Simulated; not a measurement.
**BFH₄N₂Si: single points with varied inputs**

How do the results and run time of BFH₄N₂Si respond when the settings are drawn wide?

The runs use an electronic-structure code, Gaussian basis; the settings change from run to run.

**1. The geometry**

The structure was relaxed beforehand with PBE0-D4 in a triple-zeta def2 set.

SMILES `NB1N[SiH]1F`, 9 atoms, charge 0, spin multiplicity 1.

Atoms are counted from 1 here; the program's logs count them from 0.

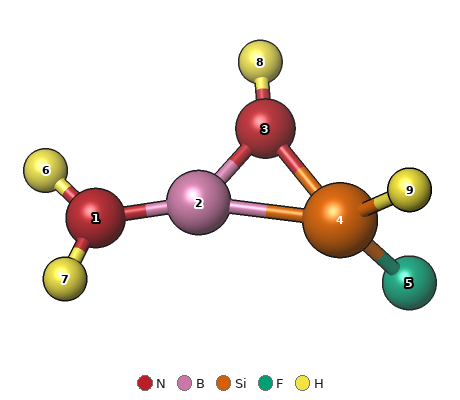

The structure; nitrogen red, boron pink, silicon orange, fluorine teal, hydrogen yellow; atoms are numbered from 1 in the order of the file.

**2. B97/aug-pcseg-2**

in.yaml

```yaml
crystal:
  periodic: [false, false, false]
  atoms:
    - {symbol: N, position_ang: [0.911228, 0.488710, -1.541438]}
    - {symbol: B, position_ang: [0.242057, 0.168693, -0.364929]}
    - {symbol: N, position_ang: [0.056526, -0.980087, 0.447056]}
    - {symbol: Si, position_ang: [-0.850980, 0.271063, 1.196475]}
    - {symbol: F, position_ang: [-2.444997, 0.106487, 1.212673]}
    - {symbol: H, position_ang: [1.439093, -0.177842, -2.078929]}
    - {symbol: H, position_ang: [0.889793, 1.410890, -1.935679]}
    - {symbol: H, position_ang: [0.359617, -1.942376, 0.449076]}
    - {symbol: H, position_ang: [-0.513936, 0.608063, 2.598496]}
basis:
  gaussian: {orbitals: aug-pcseg-2}
hamiltonian: {xc: {name: B97}}
```

Launch:

```sh
$ dft run in.yaml --threads 2 --pin off --events-out ev --progress --plain --max-ram 4352MiB
```

Output:

```text
Functional definition: B97
  name "B97"
  cite "Becke, J. Chem. Phys. 107, 8554 (1997) doi:10.1063/1.475007"
  parameter cx = 0.1943
  parameter cx0 = 0.8094
  parameter cx1 = 0.5073
  parameter cx2 = 0.7481
  parameter css0 = 0.1737
  parameter css1 = 2.3487
  parameter css2 = -2.4868
  parameter cos0 = 0.9454
  parameter cos1 = 0.7471
  parameter cos2 = -4.5961
  exchange = spin_sum(e_x_unif_s*poly(b97_u_x, cx0, cx1, cx2)) + cx*exact_x
  correlation = spin_sum(e_c_pw_same_spin*poly(b97_u_same, css0, css1, css2))
      + integral(e_c_pw_opposite_spin*poly(b97_u_opposite, cos0, cos1, cos2))
1347 factors; their error is unknown
mean field evaluation 1: about -14304.2020 eV, gradient 8.9e1 eV
mean field evaluation 2: about -14273.1271 eV, gradient 1.4e2 eV
mean field evaluation 4: about -14318.7315 eV, gradient 1.4e1 eV
mean field evaluation 8: about -14319.0648 eV, gradient 2.4e-1 eV
mean field evaluation 16: about -14319.0929 eV, gradient 2.3e-4 eV
mean field -14319.09293808 eV, -526.2169596448 hartree, gradient 2.9e-5 eV, S^2 0.000000; 0 other end points of the search recorded, 0 dependent functions left out
reference -14319.09298378 eV, -526.2169613242 hartree; 23, 23 occupied and 303, 303 virtual orbitals, 1347 factors
Total energy: -14319.09298378 eV, -526.2169613242 hartree
```

Wall time 18 s (2 threads of Arm Neoverse V2, shared host); peak memory 0.78 GiB.

**3. r2SCAN/aug-cc-pVDZ**

Set apart from the defaults: charge -1, multiplicity 2, restricted open-shell orbitals, atoms shaken by 0.15 Å.

in.yaml

```yaml
crystal:
  periodic: [false, false, false]
  atoms:
    - {symbol: N, position_ang: [0.597121, 0.544024, -1.479174]}
    - {symbol: B, position_ang: [0.271247, 0.059131, -0.283453]}
    - {symbol: N, position_ang: [-0.098525, -1.207945, 0.446753]}
    - {symbol: Si, position_ang: [-1.319055, 0.154986, 1.336384]}
    - {symbol: F, position_ang: [-2.616314, 0.161484, 1.444361]}
    - {symbol: H, position_ang: [1.441142, -0.221052, -2.049639]}
    - {symbol: H, position_ang: [0.753475, 1.460061, -1.925572]}
    - {symbol: H, position_ang: [0.410423, -1.746590, 0.550490]}
    - {symbol: H, position_ang: [-0.456407, 0.734073, 2.826261]}
basis:
  gaussian: {orbitals: aug-cc-pVDZ}
total_charge: -1
magnetization: {spin_polarized: false, initial_magnetization: 1}
hamiltonian: {xc: {name: r2SCAN}}
output: {forces: true}
```

Launched as before.

Output:

```text
Functional definition: r2SCAN
  name "r2SCAN"
  cite "Furness, Kaplan, Ning, Perdew & Sun, J. Phys. Chem. Lett. 11, 8208 (2020) doi:10.1021/acs.jpclett.0c02405"
  cite "Furness, Kaplan, Ning, Perdew & Sun, J. Phys. Chem. Lett. 11, 9248 (2020) doi:10.1021/acs.jpclett.0c03077"
  parent r2scan
  parameter k0 = 0.174
  parameter k1 = 0.065
  parameter a1 = 4.9479
  exchange = r2scan_x(k0 = k0, k1 = k1, a1 = a1)
  correlation = r2scan_c
1426 factors; their error is unknown
mean field evaluation 1: about -14289.8394 eV, gradient 7.9e1 eV
mean field evaluation 2: about -14129.7775 eV, gradient 2.0e2 eV
mean field evaluation 4: about -14300.8753 eV, gradient 3.0e1 eV
mean field evaluation 8: about -14305.6384 eV, gradient 7.9e-1 eV
mean field evaluation 16: about -14305.5745 eV, gradient 1.0e-2 eV
mean field evaluation 32: about -14305.5745 eV, gradient 2.1e-4 eV
mean field evaluation 64: about -14304.8454 eV, gradient 1.6e0 eV
mean field evaluation 96: about -14283.4356 eV, gradient 4.5e1 eV
mean field -14305.57449985 eV, -525.7201662027 hartree, gradient 7.0e-6 eV, S^2 0.750000; 10 other end points of the search recorded, 0 dependent functions left out
the calculation of the forces begins
reference -14305.57455141 eV, -525.7201680976 hartree; 24, 23 occupied and 131, 132 virtual orbitals, 1426 factors
Total energy: -14305.57455141 eV, -525.7201680976 hartree
Atom 0 at     0.597121     0.544024    -1.479174 Å, force     3.934498    -1.421110    -3.858972 eV/Å
Atom 1 at     0.271247     0.059131    -0.283453 Å, force    -4.512431    -1.378376     3.773830 eV/Å
Atom 2 at    -0.098525    -1.207945     0.446753 Å, force   -20.631348    25.014467    -4.589642 eV/Å
Atom 3 at    -1.319055     0.154986     1.336384 Å, force    32.592665     1.724432    -3.672448 eV/Å
Atom 4 at    -2.616314     0.161484     1.444361 Å, force   -28.022564    -1.214589     2.829643 eV/Å
Atom 5 at     1.441142    -0.221052    -2.049639 Å, force    -2.103447     1.862014     1.056906 eV/Å
Atom 6 at     0.753475     1.460061    -1.925572 Å, force    -0.259256    -0.599252     0.941876 eV/Å
Atom 7 at     0.410423    -1.746590     0.550490 Å, force    20.412211   -22.698051     4.782635 eV/Å
Atom 8 at    -0.456407     0.734073     2.826261 Å, force    -1.410328    -1.289534    -1.263828 eV/Å
Dipole moment:    -1.991015    -0.125319     1.461691 e Å
```

It took 30 s on 2 threads of Arm Neoverse V2, shared host; peak memory 0.38 GiB.

Largest force 32.844 eV/Å.

**4. wPBEh/def2-mTZVP**

This run has the search for lower states set to light.

in.yaml

```yaml
crystal:
  periodic: [false, false, false]
  atoms:
    - {symbol: N, position_ang: [0.911228, 0.488710, -1.541438]}
    - {symbol: B, position_ang: [0.242057, 0.168693, -0.364929]}
    - {symbol: N, position_ang: [0.056526, -0.980087, 0.447056]}
    - {symbol: Si, position_ang: [-0.850980, 0.271063, 1.196475]}
    - {symbol: F, position_ang: [-2.444997, 0.106487, 1.212673]}
    - {symbol: H, position_ang: [1.439093, -0.177842, -2.078929]}
    - {symbol: H, position_ang: [0.889793, 1.410890, -1.935679]}
    - {symbol: H, position_ang: [0.359617, -1.942376, 0.449076]}
    - {symbol: H, position_ang: [-0.513936, 0.608063, 2.598496]}
basis:
  gaussian: {orbitals: def2-mTZVP}
hamiltonian: {xc: {name: wPBEh}}
scf: {lower_state_search: light}
output: {forces: true}
```

The command is unchanged.

Output:

```text
Functional definition: wPBEh
  name "wPBEh"
  cite "Heyd, Scuseria & Ernzerhof, J. Chem. Phys. 118, 8207 (2003) doi:10.1063/1.1564060"
  cite "Krukau, Vydrov, Izmaylov & Scuseria, J. Chem. Phys. 125, 224106 (2006) doi:10.1063/1.2404663"
  cite "Heyd & Scuseria, J. Chem. Phys. 120, 7274 (2004) doi:10.1063/1.1668634"
  cite "Ernzerhof & Perdew, J. Chem. Phys. 109, 3313 (1998) doi:10.1063/1.476928"
  cite "Perdew, Burke & Ernzerhof, Phys. Rev. Lett. 77, 3865 (1996) doi:10.1103/PhysRevLett.77.3865"
  parent pbe
  parameter a = 0.25
  parameter omega = 0.11/bohr
  exchange = wpbe_x - a*pbe_x_sr(omega) + a*exact_x_sr(omega)
  correlation = pbe_c
958 factors; integrals over basis functions are off by at most 1.1e-3 eV
117 factors; integrals over basis functions are off by at most 3.7e-7 eV
mean field evaluation 1: about -14298.7987 eV, gradient 8.4e1 eV
mean field evaluation 2: about -14275.4947 eV, gradient 1.3e2 eV
mean field evaluation 4: about -14311.6037 eV, gradient 1.2e1 eV
mean field evaluation 8: about -14311.9728 eV, gradient 5.6e-1 eV
mean field evaluation 16: about -14311.9735 eV, gradient 9.5e-5 eV
mean field -14311.97350735 eV, -525.9553253911 hartree, gradient 1.5e-5 eV, S^2 0.000000; 0 other end points of the search recorded, 0 dependent functions left out
the calculation of the forces begins
reference -14311.97354860 eV, -525.9553269069 hartree; 23, 23 occupied and 87, 87 virtual orbitals, 958 factors
Total energy: -14311.97354860 eV, -525.9553269069 hartree
Atom 0 at     0.911228     0.488710    -1.541438 Å, force    -0.072256     0.016787     0.123421 eV/Å
Atom 1 at     0.242057     0.168693    -0.364929 Å, force     0.038720    -0.109735    -0.026401 eV/Å
Atom 2 at     0.056526    -0.980087     0.447056 Å, force     0.066481     0.084623    -0.103277 eV/Å
Atom 3 at    -0.850980     0.271063     1.196475 Å, force     0.211946     0.137294     0.150882 eV/Å
Atom 4 at    -2.444997     0.106487     1.212673 Å, force    -0.368540    -0.027921     0.001487 eV/Å
Atom 5 at     1.439093    -0.177842    -2.078929 Å, force     0.063744    -0.049604    -0.080981 eV/Å
Atom 6 at     0.889793     1.410890    -1.935679 Å, force     0.024486     0.086490    -0.081468 eV/Å
Atom 7 at     0.359617    -1.942376     0.449076 Å, force     0.028115    -0.142069     0.016653 eV/Å
Atom 8 at    -0.513936     0.608063     2.598496 Å, force     0.007303     0.004136    -0.000316 eV/Å
Dipole moment:     0.528673    -0.099651    -0.326916 e Å
```

Wall time 2.3 s (2 threads of Arm Neoverse V2, shared host).

Largest force 0.370 eV/Å, dipole 3.02 D.

**5. r2SCAN50/cc-pVDZ**

Set apart from the defaults: atoms shaken by 0.15 Å, the search for lower states set to light.

in.yaml

```yaml
crystal:
  periodic: [false, false, false]
  atoms:
    - {symbol: N, position_ang: [0.738848, 0.494258, -1.343636]}
    - {symbol: B, position_ang: [0.137377, 0.052853, -0.058708]}
    - {symbol: N, position_ang: [-0.071084, -0.939148, 0.550971]}
    - {symbol: Si, position_ang: [-0.790792, 0.404391, 1.508651]}
    - {symbol: F, position_ang: [-2.423573, 0.065655, 1.351204]}
    - {symbol: H, position_ang: [1.465806, -0.217095, -2.085232]}
    - {symbol: H, position_ang: [1.069817, 1.301795, -1.920264]}
    - {symbol: H, position_ang: [0.522886, -1.932789, 0.444301]}
    - {symbol: H, position_ang: [-0.586356, 0.532008, 2.189989]}
basis:
  gaussian: {orbitals: cc-pVDZ}
hamiltonian: {xc: {name: r2SCAN50}}
scf: {lower_state_search: light}
output: {forces: true}
```

Same command.

Output:

```text
Functional definition: r2SCAN50
  name "r2SCAN50"
  cite "Bursch, Neugebauer, Ehlert & Grimme, J. Chem. Phys. 156, 134105 (2022) doi:10.1063/5.0086040"
  cite "Furness, Kaplan, Ning, Perdew & Sun, J. Phys. Chem. Lett. 11, 8208 (2020) doi:10.1021/acs.jpclett.0c02405"
  cite "Furness, Kaplan, Ning, Perdew & Sun, J. Phys. Chem. Lett. 11, 9248 (2020) doi:10.1021/acs.jpclett.0c03077"
  parent r2scan
  parameter a = 0.5
  parameter k0 = 0.174
  parameter k1 = 0.065
  parameter a1 = 4.9479
  exchange = (1 - a)*r2scan_x(k0 = k0, k1 = k1, a1 = a1) + a*exact_x
  correlation = r2scan_c
891 factors; integrals over basis functions are off by at most 1.3e-3 eV
mean field evaluation 1: about -14280.4306 eV, gradient 5.9e1 eV
mean field evaluation 2: about -14279.2837 eV, gradient 6.3e1 eV
mean field evaluation 4: about -14287.7391 eV, gradient 2.2e0 eV
mean field evaluation 8: about -14288.1648 eV, gradient 2.7e-1 eV
mean field evaluation 16: about -14288.1650 eV, gradient 6.8e-5 eV
mean field -14288.16501065 eV, -525.0803792752 hartree, gradient 7.1e-5 eV, S^2 0.000000; 0 other end points of the search recorded, 0 dependent functions left out
the calculation of the forces begins
reference -14288.16501681 eV, -525.0803795018 hartree; 23, 23 occupied and 71, 71 virtual orbitals, 891 factors
Total energy: -14288.16501681 eV, -525.0803795018 hartree
Atom 0 at     0.738848     0.494258    -1.343636 Å, force     3.819990    -2.738182    -3.886239 eV/Å
Atom 1 at     0.137377     0.052853    -0.058708 Å, force     4.280834    14.122388   -11.670810 eV/Å
Atom 2 at    -0.071084    -0.939148     0.550971 Å, force     0.807845   -15.786812     7.812465 eV/Å
Atom 3 at    -0.790792     0.404391     1.508651 Å, force   -31.323469   -19.409777   -99.210352 eV/Å
Atom 4 at    -2.423573     0.065655     1.351204 Å, force     0.735662     0.621394     0.757335 eV/Å
Atom 5 at     1.465806    -0.217095    -2.085232 Å, force    -3.403790     1.775738     3.864316 eV/Å
Atom 6 at     1.069817     1.301795    -1.920264 Å, force    -1.558472    -0.219173     2.414869 eV/Å
Atom 7 at     0.522886    -1.932789     0.444301 Å, force    -2.744281     3.443287     0.698677 eV/Å
Atom 8 at    -0.586356     0.532008     2.189989 Å, force    29.385681    18.191137    99.219739 eV/Å
Dipole moment:     0.678265    -0.043782     0.076372 e Å
```

It took 3.3 s on 2 threads of Arm Neoverse V2, shared host.

Largest force 105.833 eV/Å, dipole 3.29 D.

**6. wB97M-V/def2-TZVPD**

Options: atoms shaken by 0.08 Å.

in.yaml

```yaml
crystal:
  periodic: [false, false, false]
  atoms:
    - {symbol: N, position_ang: [0.836140, 0.442556, -1.464157]}
    - {symbol: B, position_ang: [0.198745, 0.097109, -0.394864]}
    - {symbol: N, position_ang: [0.084328, -0.909101, 0.470153]}
    - {symbol: Si, position_ang: [-0.841533, 0.312874, 1.165643]}
    - {symbol: F, position_ang: [-2.503087, 0.047705, 1.221536]}
    - {symbol: H, position_ang: [1.554780, -0.254274, -2.180115]}
    - {symbol: H, position_ang: [0.969118, 1.363129, -1.990072]}
    - {symbol: H, position_ang: [0.253645, -1.960387, 0.334143]}
    - {symbol: H, position_ang: [-0.422755, 0.648784, 2.545337]}
basis:
  gaussian: {orbitals: def2-TZVPD}
hamiltonian: {xc: {name: wB97M-V}}
```

The command is unchanged.

Output:

```text
Functional definition: wB97M-V
  name "wB97M-V"
  cite "Mardirossian & Head-Gordon, J. Chem. Phys. 144, 214110 (2016) doi:10.1063/1.4952647"
  cite "Becke, J. Chem. Phys. 107, 8554 (1997) doi:10.1063/1.475007"
  cite "Vydrov & Van Voorhis, J. Chem. Phys. 133, 244103 (2010) doi:10.1063/1.3521275"
  # Of w^i u^j: cxij and so on, Table III.
  parameter omega = 0.3/bohr
  parameter cx = 0.15
  parameter cx01 = 1.007
  parameter cx10 = 0.259
  parameter css00 = 0.443
  parameter css04 = -1.437
  parameter css10 = -4.535
  parameter css20 = -3.390
  parameter css43 = 4.278
  parameter cos00 = 1.000
  parameter cos10 = 1.358
  parameter cos20 = 2.924
  parameter cos21 = -8.812
  parameter cos60 = -1.390
  parameter cos61 = 9.142
  parameter b = 6.0
  parameter c = 0.01
  gx(w, u) = 1 - cx + cx01*u + cx10*w
  gss(w, u) = css00 + css04*u^4 + css10*w + css20*w^2 + css43*w^4*u^3
  gos(w, u) = cos00 + cos10*w + (cos20 + cos21*u)*w^2 + (cos60 + cos61*u)*w^6
  exchange = spin_sum(e_x_unif_sr(omega)*gx(b97_w, b97_u_x)) + cx*exact_x_sr(omega) + exact_x_lr(omega)
  correlation = spin_sum(e_c_pw_mod_same_spin*gss(b97_w, b97_u_same))
      + integral(e_c_pw_mod_opposite_spin*gos(b97_w_opposite, b97_u_opposite)) + vv10(b, c)
1208 factors; their error is unknown
405 factors; integrals over basis functions are off by at most 2.0e-5 eV
mean field evaluation 1: about -14308.1360 eV, gradient 7.2e1 eV
mean field evaluation 2: about -14307.3828 eV, gradient 7.5e1 eV
mean field evaluation 4: about -14317.9577 eV, gradient 1.5e0 eV
mean field evaluation 8: about -14317.9701 eV, gradient 5.0e-2 eV
mean field evaluation 16: about -14317.9780 eV, gradient 1.1e-4 eV
mean field -14317.97800814 eV, -526.1759867251 hartree, gradient 2.6e-5 eV, S^2 0.000000; 0 other end points of the search recorded, 0 dependent functions left out
reference -14317.97808372 eV, -526.1759895025 hartree; 23, 23 occupied and 207, 207 virtual orbitals, 1208 factors
Total energy: -14317.97808372 eV, -526.1759895025 hartree
```

It took 15 s on 2 threads of Arm Neoverse V2, shared host; peak memory 0.61 GiB.

[end of part 1 of 2]
